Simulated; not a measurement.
# Do the potentials matter for GW? LiGeN (P6_3mc) at Γ

Wanted: the error that frozen cores and pseudisation leave in GW for LiGeN (P6_3mc).

Method: G0W0 on PBE, plane waves, several kinds of atomic data.

**1. The structure**

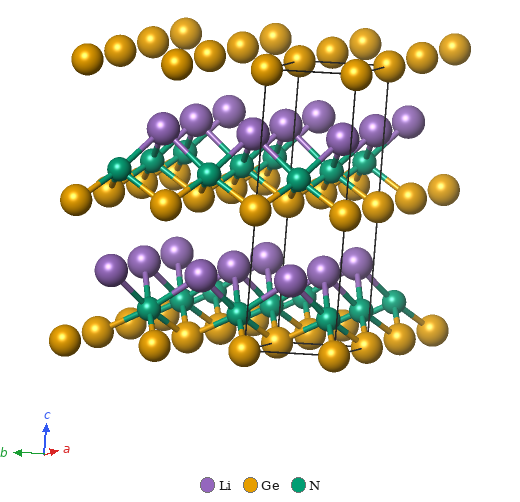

Start, viewed from a free direction; lithium purple, germanium orange, nitrogen teal. 3×3×1 cells are drawn. Bonds to atoms that aren't drawn are left out. Some periodic images of atoms are drawn too.

The cell and positions are those that the Materials Project relaxed with its own functionals (PBE, PBE+U or r2SCAN), kept fixed.

**2. PAW set soft_1 data**

G0W0 replaces the xc potential by the self-energy, built once from these orbitals. Only a window of levels is corrected, while the sums run over the empty bands that the input names. This step takes PAW set soft_1 files.

This step: G0W0 on PBE, plane waves, PAW; PAW set soft_1.

Contents of input.yaml:

```yaml
crystal:
  lattice:
    - [3.0124085355, 0.0, 0.0]
    - [-1.5062042677, 2.6088223183, 0.0]
    - [0.0, 0.0, 9.419459]
  atoms:
    - { symbol: Li, position: [0.66666667, 0.33333333, 0.743392] }
    - { symbol: Li, position: [0.33333333, 0.66666667, 0.243392] }
    - { symbol: Ge, position: [0.0, 0.0, 0.498023] }
    - { symbol: Ge, position: [0.0, 0.0, 0.998023] }
    - { symbol: "N", position: [0.33333333, 0.66666667, 0.603223] }
    - { symbol: "N", position: [0.66666667, 0.33333333, 0.103223] }
kpoints:
  mp_grid: { grid: [6, 6, 2] }
hamiltonian:
  xc: pbe
  pseudopotentials: { kind: paw, paw: { folder: soft_1 } }
scf:
  occupations: { method: fixed }
gw:
  n_empty_bands: 308
  ecut_chi: 150.0
  qp_bands: [v6, c3]
  qp_kpoints: [[0, 0, 0]]
  screening: { model: contour_deformation }
```

Run with:

```sh
$ dft run input.yaml --threads 2 --pin off --max-ram 92160MiB --backend cuda --events-out ev --progress --plain --runs-dir out --devices 1 --max-vram 13GiB
```

Numbers of over 12 decimals in the logs are rounded to 6 here.

What it wrote:

```text
GPUs: using 1 of 1 available (devices: 1).
Engine: dft, x86_64-unknown-linux-gnu
Pseudopotentials: kind: paw
Pseudopotential: Li, paw, valence charge 3, recommended cutoff 420 eV (normal), soft_1/Li.paw
Pseudopotential: Ge, paw, valence charge 14, recommended cutoff 420 eV (normal), soft_1/Ge.paw
Pseudopotential: N, paw, valence charge 5, recommended cutoff 420 eV (normal), soft_1/N.paw
Functional definition: PBE
  parameter kappa = 0.804
  parameter beta = 0.066725
  exchange = pbe_x(kappa = kappa, mu = beta*pi^2/3)
  correlation = pbe_c(beta = beta)
device memory: the entry about to start is reckoned to put 0.8 GiB on a device that reports 51.8 GiB free (of which the cap on the GPU budget leaves the run 13.0 GiB)
GPU FFT provider: cuFFT
GPU libraries: cuBLAS 13.8.2, cuFFT 12.4.0, cuSOLVER 12.3.4
Crystal: 6 atoms, lattice volume = 74.026 Å³
Basis set: ecut = 420 eV, 1399 PW (Γ)
Bands: 28, of which v1, the nominal top of the filled ones, is band 22 counted from 1 (21 counted from 0)
Symmetry: 12 space group operations
Space group: P63mc (ITA 186), of the structure as read, at distance tolerance 4.2e-5 Å
k-points: 14 of 72
Non-local potential: Li, projectors of the file, l = 0: 3, l = 1: 2, l = 2: 1
Non-local potential: Ge, projectors of the file, l = 0: 2, l = 1: 2, l = 2: 3, l = 3: 1
Non-local potential: N, projectors of the file, l = 0: 2, l = 1: 2, l = 2: 1
PAW form: soft (Blöchl's): semilocal exchange-correlation on the pseudo side does not see the compensation charge
PAW one-centre angular grid: Li, 110 points (default); XC on 96 Gauss nodes
PAW one-centre angular grid: Ge, 590 points (default); XC on 64 Gauss nodes
PAW one-centre angular grid: N, 110 points (default); XC on 64 Gauss nodes
Initial density: superposition of atomic densities (chi_scale 0.1, normalization cell, long waves kept (reshape's long-wave potential 0.12 eV rms))
Initial wavefunctions: pseudopotential atomic-orbital guess
GPU buffer pool allocated for 36864 grid points (all kernels)
GPU transforms: local potential and band sums: pruned to the plane-wave sphere, on 24×24×64
Functional: x = pbe(κ = 0.804, μ = 0.219515), c = pbe(β = 0.066725)
SCF iter   1: F=—  HF=-9769.977535 eV  |F-HF|=—  |Δ(HF+E_count)|=         —  Δρ=6.83e-2  dr2=3.07e0  ethr=3.10e-3  ⟨swp⟩=4.0  Hψ=1438  notcnv=0  defer=33
preconditioner: auto → Resta (q_TF=auto, 2.502 Å⁻¹)  ε∞=2.8  [insulator: Δε(μ)=1.650 eV  Ē_g=20.311 eV  n_scr=24 (ndim 8)  ℏωp=27.3 eV  f_vac=0.000  ε∞_Penn≈2.8]
SCF iter   2: F=—  HF=-9769.208222 eV  |F-HF|=—  |Δ(HF+E_count)|=   7.69e-1  Δρ=3.31e-2  dr2=5.44e-1  ethr=3.10e-3  ⟨swp⟩=2.0  Hψ=652  notcnv=0  defer=52
SCF iter   3: F=—  HF=-9769.110578 eV  |F-HF|=—  |Δ(HF+E_count)|=   9.76e-2  Δρ=1.42e-2  dr2=1.21e-1  ethr=1.24e-3  ⟨swp⟩=2.1  Hψ=482  notcnv=0  defer=55
SCF iter   4: F=—  HF=-9769.098555 eV  |F-HF|=—  |Δ(HF+E_count)|=   1.20e-2  Δρ=2.69e-3  dr2=4.21e-3  ethr=2.76e-4  ⟨swp⟩=2.9  Hψ=739  notcnv=0  defer=56
SCF iter   5: F=—  HF=-9769.100005 eV  |F-HF|=—  |Δ(HF+E_count)|=   1.45e-3  Δρ=1.05e-3  dr2=4.78e-4  ethr=9.58e-6  ⟨swp⟩=2.0  Hψ=672  notcnv=0  defer=56
SCF iter   6: F=—  HF=-9769.099685 eV  |F-HF|=—  |Δ(HF+E_count)|=   3.20e-4  Δρ=2.28e-4  dr2=2.36e-5  ethr=1.09e-6  ⟨swp⟩=2.0  Hψ=672  notcnv=0  defer=56
SCF iter   7: F=—  HF=-9769.099716 eV  |F-HF|=—  |Δ(HF+E_count)|=   3.14e-5  Δρ=5.86e-5  dr2=1.39e-6  ethr=5.37e-8  ⟨swp⟩=3.0  Hψ=650  notcnv=0  defer=28
SCF iter   8: F=-9769.099719 eV  HF=-9769.099719 eV  |F-HF|=4.58e-8  |Δ(HF+E_count)|=   2.17e-6  Δρ=7.52e-6  dr2=3.68e-8  ethr=2.27e-10  ⟨swp⟩=6.4  Hψ=1450  notcnv=0
SCF 1 converged in 8 iterations: F = -9769.099719 eV  dr2 = 3.68e-8
[...]
device memory: the entry about to start is reckoned to put 0.9 GiB on a device that reports 51.7 GiB free (of which the cap on the GPU budget leaves the run 13.0 GiB)
NSCF: frozen V_eff on 14 k-points, pencils in batches of 32, up to order 112
[...]
device memory: the entry about to start is reckoned to put 3.5 GiB on a device that reports 52.1 GiB free (of which the cap on the GPU budget leaves the run 13.0 GiB)
NSCF: frozen V_eff on 14 k-points
G₀W₀ screening: q 1/14
[... further progress lines ...]
SCF converged after 8 iterations
Free energy (F): -9769.099719 eV
Harris-Foulkes:  -9769.099719 eV  (|F-HF|=4.58e-8)
Internal energy: -9769.099719 eV  (E = F + TS)
E sigma→0 (E₀):  -9769.099719 eV
Fermi energy:    7.578000 eV
--- Per-component energies (eV) ---
  E_band       = -445.769552
  E_kinetic    = 474.852787
  E_local      = -5439.235389  (includes V_loc(G=0)·N_el)
  E_nonlocal   = 467.875296
  E_hartree    = 2507.323574
  E_xc         = -280.879534
  E_vxc        = -305.082537  (∫ρ·V_xc dr)
  E_paw        = -4331.039587  (= ΣΔE_a)
  E_vpaw       = -658.828167  (= ΣTr[D̂ρ^β])
  E_aug_tail   = 0.002326  (compensation charges beyond the density's cutoff)
  E_ewald      = -3167.999191
  E_smearing   = -0.000000  (= −TS)
  E_closure    = 0.000000  (closes the sum)
  Σ components = -9769.099719   (vs F -9769.099719, Δ=0.00e0)
--- Band table (eV; the first three rows and the last of 14) ---
  k-point 0: bands = [... 18 lower, 6.4820, 6.4833, 6.4833, 7.3003, 10.1465, 11.1052, 14.7704, 15.1786, ... 2 higher]
  k-point 1: bands = [... 18 lower, 6.4827, 6.4827, 6.4827, 6.4827, 10.7690, 10.7690, 14.9735, 14.9735, ... 2 higher]
  k-point 2: bands = [... 18 lower, 5.5700, 6.0101, 6.0361, 7.5131, 11.2091, 12.3259, 13.5923, 13.8388, ... 2 higher]
  k-point 13: bands = [... 18 lower, 4.4853, 4.4853, 6.8044, 6.8044, 10.0211, 10.0211, 12.0109, 12.0109, ... 2 higher]
--- G₀W₀: contour deformation, 7 samples at zero and on the imaginary axis and 2 off it, 72 q-points, 308 empty bands' worth ---
  eigenvalues of the whole cell's RPA ε∞ on this k-mesh (on a slab, of 1 + 4πα/V) = 5.7822, 8.5453, 8.5453; static W/v taken at q = 0 is 0.129383
  bands read: the sum over 330 bands ends inside a degenerate multiplet in 1 slot, whose members it reads at an even weight; the widest, k=0: bands 330 to 331 (counted from 1) at 1/2 each
    ik  band        ε_KS         Σx   Σc(E_QP)       V_xc       Z   E_QP_lin       E_QP  E_QP is
     0    17      5.2057   -16.8084     3.2504   -12.9252  0.6854     4.5555     4.5729  root
     0    18      6.4820   -21.5991     2.8393   -18.3538  0.7358     6.0732     6.0760  root
     0    19      6.4820   -21.5991     2.8393   -18.3538  0.7358     6.0732     6.0760  root
     0    20      6.4833   -21.5983     2.8404   -18.3506  0.7358     6.0732     6.0761  root
     0    21      6.4833   -21.5983     2.8404   -18.3506  0.7358     6.0732     6.0761  root
     0    22      7.3003   -18.4841     2.3592   -15.6312  0.7336     6.8016     6.8066  root
     0    23     10.1465    -9.7921    -4.1100   -14.2555  0.7799    10.5015    10.4998  root
     0    24     11.1052   -10.2162    -4.6175   -15.3413  0.7706    11.6170    11.6128  root
     0    25     14.7704    -6.0441    -4.9048   -11.1768  0.7746    14.9994    14.9983  root
```

Elapsed: 18 s, on 1 × NVIDIA H100 80GB HBM3 (shared by 6 runs) with 2 threads of AMD EPYC 7R13 (Zen 3), shared host; peak memory 1.3 GiB; 20 s of CPU time.

Reading the cycles: dr2 is the Hartree energy of the density residual (eV), the measure of convergence; HF is the Harris–Foulkes estimate of the energy, which meets the free energy F at convergence.

Numbers from this step:

| Item | Value |
| --- | --- |
| bands summed | 330 |
| RPA ε∞ on this mesh (eigenvalues) | 5.782, 8.545, 8.545 |
| plane waves in the screening matrix | 289 |
| q-points in the mesh | 72 |
| least direct G0W0 gap on the computed points | 3.693 eV |

**3. Hard PAW data**

This step: G0W0 on PBE, plane waves, PAW.

input.yaml, as its differences from that of step 2:

```diff
@@ -16,3 +16,3 @@
   xc: pbe
-  pseudopotentials: { kind: paw, paw: { folder: soft_1 } }
+  pseudopotentials: { kind: paw, source: dft }
 scf:
```

What it wrote:

```text
GPUs: using 1 of 1 available (devices: 1).
[...]
GPU FFT provider: cuFFT
GPU libraries: cuBLAS 13.8.2, cuFFT 12.4.0, cuSOLVER 12.3.4
Crystal: 6 atoms, lattice volume = 74.026 Å³
Basis set: ecut = 870 eV, 4335 PW (Γ)
Bands: 28, of which v1, the nominal top of the filled ones, is band 22 counted from 1 (21 counted from 0)
[... 1 set-up line left out ...]
[...]
k-points: 14 of 72
[...]
GPU buffer pool allocated for 86400 grid points (all kernels)
[...]
SCF iter   1: F=—  HF=-9778.226348 eV  |F-HF|=—  |Δ(HF+E_count)|=         —  Δρ=5.93e-2  dr2=2.86e0  ethr=3.10e-3  ⟨swp⟩=5.0  Hψ=1612  notcnv=0  defer=45
[...]
SCF iter   8: F=-9777.542852 eV  HF=-9777.542852 eV  |F-HF|=1.37e-8  |Δ(HF+E_count)|=   5.18e-7  Δρ=5.34e-6  dr2=2.00e-8  ethr=2.27e-10  ⟨swp⟩=13.0  Hψ=2161  notcnv=0
SCF 1 converged in 8 iterations: F = -9777.542852 eV  dr2 = 2.00e-8
[...]
NSCF: frozen V_eff on 14 k-points, pencils in batches of 32, up to order 112
[...]
NSCF: frozen V_eff on 14 k-points
G₀W₀ screening: q 1/14
[... further progress lines ...]
SCF converged after 8 iterations
Free energy (F): -9777.542852 eV
[...]
Internal energy: -9777.542852 eV  (E = F + TS)
E sigma→0 (E₀):  -9777.542852 eV
Fermi energy:    8.386511 eV
[...]
--- Band table (eV; the first three rows and the last of 14) ---
  k-point 0: bands = [... 18 lower, 7.2879, 7.2887, 7.2887, 8.1097, 10.9658, 11.9265, 15.5791, 15.9858, ... 2 higher]
  k-point 1: bands = [... 18 lower, 7.2884, 7.2884, 7.2884, 7.2884, 11.5894, 11.5894, 15.7812, 15.7812, ... 2 higher]
  k-point 2: bands = [... 18 lower, 6.3783, 6.8160, 6.8418, 8.3220, 12.0251, 13.1439, 14.4030, 14.6500, ... 2 higher]
  k-point 13: bands = [... 18 lower, 5.2924, 5.2924, 7.6125, 7.6125, 10.8302, 10.8302, 12.8224, 12.8224, ... 2 higher]
[...]
0    17      6.0145   -16.8087     3.2410   -12.9277  0.6859     5.3565     5.3745  root
     0    18      7.2879   -21.6055     2.8251   -18.3605  0.7358     6.8650     6.8681  root
     0    19      7.2879   -21.6055     2.8251   -18.3605  0.7358     6.8650     6.8681  root
     0    20      7.2887   -21.6052     2.8261   -18.3583  0.7358     6.8649     6.8680  root
     0    21      7.2887   -21.6052     2.8261   -18.3583  0.7358     6.8649     6.8680  root
     0    22      8.1097   -18.4810     2.3476   -15.6275  0.7336     7.5986     7.6039  root
     0    23     10.9658    -9.7792    -4.1054   -14.2420  0.7800    11.3248    11.3232  root
     0    24     11.9265   -10.2063    -4.6155   -15.3275  0.7706    12.4364    12.4322  root
     0    25     15.5791    -6.0560    -4.9101   -11.1871  0.7747    15.8011    15.8002  root
```

Elapsed: 27 s, on 1 × NVIDIA H100 80GB HBM3 (shared by 6 runs) with 2 threads; peak memory 1.5 GiB.

Numbers from this step:

* bands summed: 330
* RPA ε∞ on this mesh (eigenvalues): 5.780, 8.536, 8.536
* plane waves in the screening matrix: 289
* q-points in the mesh: 72
* least direct G0W0 gap on the computed points: 3.719 eV

**4. Norm-conserving data**

This step: G0W0 on PBE, plane waves, norm-conserving pseudopotentials.

input.yaml, as its differences from that of step 3:

```diff
@@ -16,3 +16,3 @@
   xc: pbe
-  pseudopotentials: { kind: paw, source: dft }
+  pseudopotentials: { kind: nc }
 scf:
```

What it wrote:

```text
GPUs: using 1 of 1 available (devices: 1).
[...]
GPU FFT provider: cuFFT
GPU libraries: cuBLAS 13.8.2, cuFFT 12.4.0, cuSOLVER 12.3.4
Crystal: 6 atoms, lattice volume = 74.026 Å³
Basis set: ecut = 1240 eV, 7345 PW (Γ)
Bands: 28, of which v1, the nominal top of the filled ones, is band 22 counted from 1 (21 counted from 0)
[... 1 set-up line left out ...]
[...]
k-points: 14 of 72
[...]
0    20      7.0628   -21.6036     2.8317   -18.3545  0.7355     6.6424     6.6455  root
     0    21      7.0628   -21.6036     2.8317   -18.3545  0.7355     6.6424     6.6455  root
     0    22      7.8722   -18.4772     2.3541   -15.6226  0.7331     7.3665     7.3717  root
     0    23     10.7269    -9.8019    -4.1009   -14.2663  0.7798    11.0922    11.0904  root
     0    24     11.6796   -10.2330    -4.6076   -15.3533  0.7705    12.1967    12.1924  root
     0    25     15.3589    -6.0560    -4.9118   -11.1924  0.7750    15.5846    15.5836  root
[key lines of the parts left out:]
SCF converged after 8 iterations
Free energy (F): -5845.662981 eV
Fermi energy:    8.155016 eV
```

Run time: 29 s. Hardware: 1 × NVIDIA H100 80GB HBM3 (shared by 6 runs) with 2 threads; peak memory 1.7 GiB; 39 s of CPU time.

Numbers from this step:

| Item | Value |
| --- | --- |
| bands summed | 330 |
| RPA ε∞ on this mesh (eigenvalues) | 5.795, 8.578, 8.578 |
| plane waves in the screening matrix | 289 |
| least direct G0W0 gap on the computed points | 3.719 eV |

**5. All-electron data**

This step: G0W0 on PBE, plane waves, all-electron datasets made for the crystal.

input.yaml, as its differences from that of step 4:

```diff
@@ -16,3 +16,3 @@
   xc: pbe
-  pseudopotentials: { kind: nc }
+  pseudopotentials: { kind: all_electron }
 scf:
```

What it wrote:

```text
GPUs: using 1 of 1 available (devices: 1).
[...]
GPU FFT provider: cuFFT
GPU libraries: cuBLAS 13.8.2, cuFFT 12.4.0, cuSOLVER 12.3.4
Crystal: 6 atoms, lattice volume = 74.026 Å³
Basis set: ecut = 2805 eV, 24879 PW (Γ), exchange–correlation on 108×108×360 points (8 copies of the dense FFT grid, shifted against one another)
Bands: 51, of which v1, the nominal top of the filled ones, is band 42 counted from 1 (41 counted from 0)
[...]
0    40      8.4449   -21.6009     2.8287   -18.3559  0.7360     8.0255     8.0285  root
     0    41      8.4449   -21.6009     2.8287   -18.3559  0.7360     8.0255     8.0285  root
     0    42      9.2641   -18.4810     2.3488   -15.6286  0.7338     8.7553     8.7605  root
     0    43     12.1220    -9.7737    -4.1049   -14.2406  0.7801    12.4857    12.4840  root
     0    44     13.0843   -10.2000    -4.6144   -15.3263  0.7708    13.6006    13.5963  root
     0    45     16.7336    -6.0412    -4.9047   -11.1766  0.7731    16.9655    16.9643  root
[key lines of the parts left out:]
SCF converged after 8 iterations
Free energy (F): -117623.996115 eV
Fermi energy:    9.539698 eV
```

It took 71 s on 1 × NVIDIA H100 80GB HBM3 (shared by 6 runs) with 2 threads; peak memory 3.8 GiB; 1.7 min of CPU time.

Numbers from this step:

| Quantity | Value |
| --- | --- |
| bands summed | 350 |
| RPA ε∞ on this mesh (eigenvalues) | 5.778, 8.533, 8.533 |
| plane waves in the screening matrix | 289 |
| least direct G0W0 gap on the computed points | 3.723 eV |

**6. The levels at Γ**

PBE levels at Γ, in eV from the top filled level at Γ, which need not be the valence top:

| band | PAW set soft_1 | hard PAW | norm-conserving | all-electron |
| --- | --- | --- | --- | --- |
| v6 | -2.095 | -2.095 | -2.094 | -2.095 |
| v5 | -0.818 | -0.822 | -0.810 | -0.820 |
| v4 | -0.818 | -0.822 | -0.810 | -0.820 |
| v3 | -0.817 | -0.821 | -0.809 | -0.819 |
| v2 | -0.817 | -0.821 | -0.809 | -0.819 |
| v1 | 0.000 | 0.000 | 0.000 | 0.000 |
| c1 | 2.846 | 2.856 | 2.855 | 2.858 |
| c2 | 3.805 | 3.817 | 3.807 | 3.820 |
| c3 | 7.470 | 7.469 | 7.487 | 7.470 |

G0W0 levels at Γ, in eV from the top filled level at Γ, which need not be the valence top:

| band | PAW set soft_1 | hard PAW | norm-conserving | all-electron |
| --- | --- | --- | --- | --- |
| v6 | -2.234 | -2.229 | -2.229 | -2.232 |
| v5 | -0.731 | -0.736 | -0.726 | -0.732 |
| v4 | -0.731 | -0.736 | -0.726 | -0.732 |
| v3 | -0.731 | -0.736 | -0.726 | -0.732 |
| v2 | -0.731 | -0.736 | -0.726 | -0.732 |
| v1 | 0.000 | 0.000 | 0.000 | 0.000 |
| c1 | 3.693 | 3.719 | 3.719 | 3.723 |
| c2 | 4.806 | 4.828 | 4.821 | 4.836 |
| c3 | 8.192 | 8.196 | 8.212 | 8.204 |

Times are wall times on 1 × NVIDIA H100 80GB HBM3 (shared by 6 runs) with 2 threads of AMD EPYC 7R13 (Zen 3), shared host, good to a factor of about two.

| data | cutoff (eV) | plane waves | electrons | time | host memory (GiB) |
| --- | --- | --- | --- | --- | --- |
| PAW set soft_1 | 420 | 1399 | 44.0 | 18 s | 1.3 |
| hard PAW | 870 | 4335 | 44.0 | 27 s | 1.5 |
| norm-conserving | 1240 | 7345 | 44.0 | 29 s | 1.7 |
| all-electron | 2805 | 24879 | 84.0 | 71 s | 3.8 |

**7. Summary of results**

```
PAW set soft_1  : direct gap at Γ 3.69 eV (start 2.85 eV)
hard PAW        : direct gap at Γ 3.72 eV (start 2.86 eV)
norm-conserving : direct gap at Γ 3.72 eV (start 2.85 eV)
all-electron    : direct gap at Γ 3.72 eV (start 2.86 eV)
settings        : 6×6×2 mesh, 308 empty bands, screening to 150 eV
```

In words: Against the all-electron run, the direct G0W0 gap at Γ differs by −0.03 eV (PAW set soft_1), −0.004 eV (hard PAW) and −0.005 eV (norm-conserving), and the starting gap by −0.01, −0.002 and −0.003 eV. The largest difference in any level is −0.03 eV, for c1 on PAW set soft_1 data. All runs share mesh, empty bands and screening cutoff, which are modest; harder data converge more slowly in bands, so part of the differences is basis error. The many-body steps are scalar-relativistic: spin-orbit coupling is not in them.

[Paths, hosts, dates, memory and timing lines, banners, echoed tables and standing remarks are left out of the program output.]

[Logs are printed without paths, hosts, clocks, repeated set-up lines and the standing remarks that a program may print on its own settings, such as how far it seeks lower states.]

[Runs of the session that timed out or met a known fault of the program may be left out.]

[Cells called generated may have been cut or substituted from an entry of the Crystallography Open Database or the Materials Project.]

[Hosts, paths, dates, database ids (printed as entryN), source tags and the programs' standing remarks are cut or masked in the printed files.]
